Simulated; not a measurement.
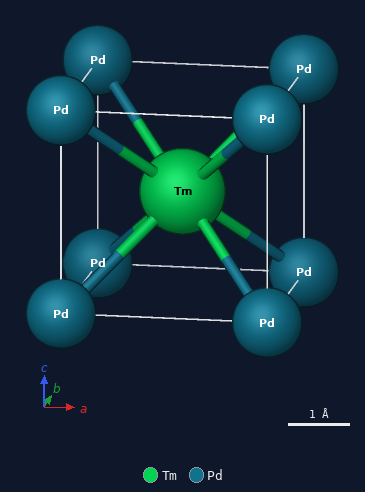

The structure (ball-and-stick view of the cell of the calculation, seen slightly off an axis). Near neighbours in the crystal (not all of them lie inside the picture): Tm has 8 Pd at 2.98 Å; Pd has 8 Tm at 2.98 Å.

**Single-point calculation of TmPd (part 1 of 3)**

System: TmPd (2 atoms in the cell).
Method: DFT, PBE, PAW with the program's default frozen-core files, fully relativistic files with spin-orbit coupling.

The structure derives from an entry of the Crystallography Open Database. It belongs to a series of runs on one base structure; here: spin-orbit coupling, moments along 110, PAW files. Figures and captions count atoms from 1; the log counts them from 0 in places.

### The input
```yaml
crystal:
  lattice:
    - [3.437, 0.0, 0.0]
    - [0.0, 3.437, 0.0]
    - [0.0, 0.0, 3.437]
  atoms:
    - { symbol: Tm, position: [0.5, 0.5, 0.5], spin: 1.4, spin_axis: [0.70710678, 0.70710678, 0.0] }
    - { symbol: Pd, position: [0.0, 0.0, 0.0] }
magnetization:
  noncollinear: true
  spin_orbit: true
kpoints:
  mp_grid: { grid: [9, 9, 9] }
scf:
  occupations: { method: fermi_dirac, width: 0.1 }
  convergence: { dr2_threshold: 1.0e-09 }
  max_iter: 120
hamiltonian:
  xc: pbe
  pseudopotentials: { kind: paw_fr }
output:
  eigenvalues: false
  hubbard: { sites: [{ species: Tm, l: f }, { species: Pd, l: d }] }
```

Launched with:
```bash
dft run input.yaml --threads 2 --pin off --max-ram 4096MiB --backend cpu --events-out ev --progress --plain --runs-dir out
```

### Output
```
settings of this run that can trade accuracy for cost: output.eigenvalues: false. Do not mix this run's numbers with those of runs without the same settings; the input reference describes each key
Tm: projections on atomic orbitals take those of the free atom [Kr 4d10] 4f13 5s2 5p6 5d0 6s2, of charge +0.00 (hamiltonian.pseudopotentials.projection_atoms); the dataset's partial waves leave at most 2.3e-4 of an orbital's norm unspanned inside its sphere
Engine: dft, x86_64-unknown-linux-gnu
Pseudopotentials: kind: paw_fr
Pseudopotential: Tm, paw_fr, valence charge 23, recommended cutoff 420 eV (normal), Tm.paw#standard-fr
Pseudopotential: Pd, paw_fr, valence charge 18, recommended cutoff 420 eV (normal), Pd.paw#standard-fr
Functional definition: PBE
  parameter kappa = 0.804
  parameter beta = 0.06672455060314922
  exchange = pbe_x(kappa = kappa, mu = beta*pi^2/3)
  correlation = pbe_c(beta = beta)
Crystal: 2 atoms, lattice volume = 40.601 Å³
Basis set: ecut = 420 eV, 751 PW (Γ)
Bands: 50, of which v1, the nominal top of the filled ones, is band 41 counted from 1 (40 counted from 0)
Symmetry: 4 space group operations + 4 with time reversal
Magnetic group: BNS 65.486 (UNI 584), of the structure as read, at distance tolerance 3.4e-5 Å
k-points: 125 of 729 (time reversal used)
Projection manifold: j_resolved (fully-relativistic pseudo-atomic orbitals)
Non-local potential: Tm, projectors of the file, l = 0: 3, l = 1: 4, l = 2: 4, l = 3: 6
Non-local potential: Pd, projectors of the file, l = 0: 2, l = 1: 4, l = 2: 4, l = 3: 2
PAW form: soft (Blöchl's): semilocal exchange-correlation on the pseudo side does not see the compensation charge
PAW one-centre angular grid: Tm, 590 points (default); XC on 64 Gauss nodes
PAW one-centre angular grid: Pd, 590 points (default); XC on 64 Gauss nodes
Initial density: superposition of atomic densities (chi_scale 0.1, normalization cell, long waves kept (reshape's long-wave potential 0.00 eV rms))
Starting moments: Σ|m| = 1.4 μB on 1 of 2 sites
Initial wavefunctions: pseudopotential atomic-orbital guess
Functional: x = pbe(κ = 0.804, μ = 0.2195149727645171), c = pbe(β = 0.06672455060314922)
```

Run time: the run behind this (2 atoms in its input) needed 49 s (wall time) on 2 threads of AMD EPYC 9R45 (Zen 5), with a peak memory of 0.77 GiB. The host was shared with other jobs. The program was a development build.
